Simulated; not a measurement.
# Neighbours in LaCoPO, shell by shell

LaCoPO in the tetragonal space group P4/nmm; a = 3.856 Å and c = 8.225 Å. Cell and atoms were relaxed with PBEsol with D3(BJ) dispersion.

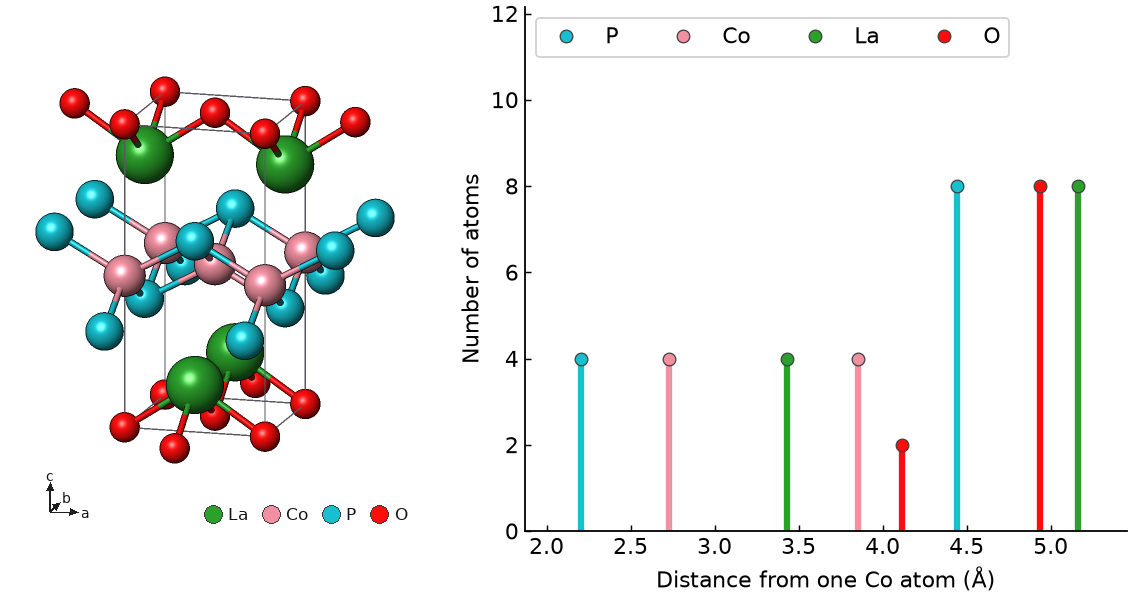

Counting outward from one Co, the atoms come in shells: 4 P at 2.20 Å, 4 Co at 2.73 Å, 4 La at 3.43 Å and 4 Co at 3.86 Å. A pair distribution function has its peaks at these distances, each broadened by the atoms' motion. The nearest other Co atoms lie 2.73 Å away, 1.24 times as far as the first shell.

```
distance (Å)  element  atoms
       2.203        P      4
       2.727       Co      4
       3.430       La      4
       3.856       Co      4
       4.112        O      2
       4.441        P      8
       4.934        O      8
       5.161       La      8
```

The run (cell relaxation, PBEsol+D3(BJ), spin-polarised, LaCoPO, 8 atoms, k-mesh 8×8×4, cutoff 420 eV) took 50 s on 8 threads of Intel Xeon Platinum 8581C at 2.30GHz (Emerald Rapids), shared host.
